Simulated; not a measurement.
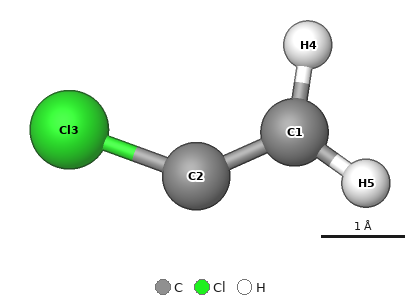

**Figure 1.** The input geometry (ball-and-stick view, seen at an oblique angle; atoms are numbered from 1 in the order of the input). Bond lengths as drawn: C–C 1.31 Å, C–Cl 1.66 Å and C–H 1.08 to 1.09 Å.

# Run report: C2H2Cl, single-point calculation

- system: C2H2Cl, multiplicity 2, SMILES C=[C]Cl
- method: UKS PBE0-D4/def2-TZVPP

The geometry is a minimum found at another level. The geometry comes from this level: PBE0-D4/def2-TZVP.

Input file:
```yaml
crystal:
  periodic: [false, false, false]
  atoms:
    - {symbol: C, position_ang: [0.551440, -0.132353, 0.138629]}
    - {symbol: C, position_ang: [-0.748294, -0.277351, 0.111598]}
    - {symbol: Cl, position_ang: [-2.018863, 0.561737, -0.558163]}
    - {symbol: H, position_ang: [1.048111, 0.698412, -0.359583]}
    - {symbol: H, position_ang: [1.167595, -0.850445, 0.667519]}
basis:
  gaussian: {orbitals: def2-TZVPP}
magnetization: {spin_polarized: true, initial_magnetization: 1}
hamiltonian: {xc: pbe0, dispersion: d4}
output: {orbitals: {seedname: orbitals}}
```

Run on 2 threads of Arm Neoverse V2, 23 GiB of memory available, shared host.

Command:
```bash
dft run in.yaml --threads 2 --pin off --events-out ev --progress --plain --max-ram 4352MiB
```

Log:
```
Functional definition: PBE0
  name "PBE0"
  cite "Adamo & Barone, J. Chem. Phys. 110, 6158 (1999) doi:10.1063/1.478522"
  cite "Perdew, Burke & Ernzerhof, Phys. Rev. Lett. 77, 3865 (1996) doi:10.1103/PhysRevLett.77.3865"
  parent pbe
  parameter a = 0.25
  parameter kappa = 0.804
  parameter beta = 0.06672455060314922
  exchange = (1 - a)*pbe_x(kappa = kappa, mu = beta*pi^2/3) + a*exact_x
  correlation = pbe_c(beta = beta)
803 factors; their error is unknown
mean field evaluation 1: about -14613.4058 eV, gradient 3.8e1 eV
mean field evaluation 2: about -14605.5014 eV, gradient 5.3e1 eV
mean field evaluation 4: about -14620.7210 eV, gradient 3.4e0 eV
mean field evaluation 8: about -14620.7812 eV, gradient 1.4e-1 eV
mean field evaluation 16: about -14620.8187 eV, gradient 5.5e-4 eV
mean field -14620.81869548 eV, -537.3051767120 hartree, gradient 4.4e-5 eV, S^2 0.763858; 0 other end points of the search recorded, 0 dependent functions left out
reference -14620.81871908 eV, -537.3051775793 hartree; 16, 15 occupied and 116, 117 virtual orbitals, 803 factors
Total energy: -14620.88039779 eV, -537.3074442302 hartree
```

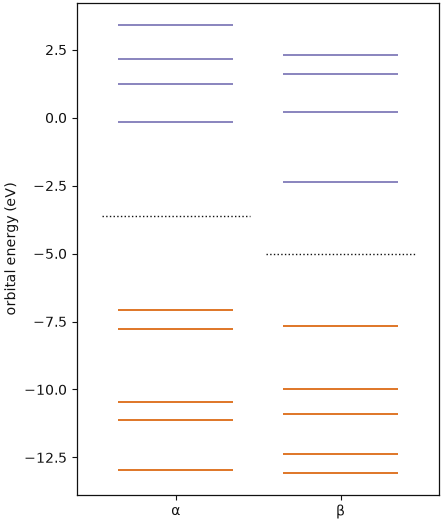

**Figure 2.** Orbital energies near the frontier for α and β spins; the dotted line parts filled from empty levels, and levels within 0.02 eV of each other stand side by side. α: highest filled −7.09 eV, lowest empty −0.18 eV, 6.91 eV apart; β: highest filled −7.66 eV, lowest empty −2.37 eV, 5.29 eV apart.

Results in brief:

```csv
quantity,value
outcome,converged
total energy,−14620.8804 eV
mean-field energy,−14620.8187 eV
dispersion energy,−0.0617 eV
⟨S²⟩,0.764
SCF solution under orbital rotations,stable
HOMO (either spin),−7.09 eV
LUMO (either spin),−2.37 eV
wall time,2.7 s (CPU time 5 s)
peak memory,0.23 GiB
```
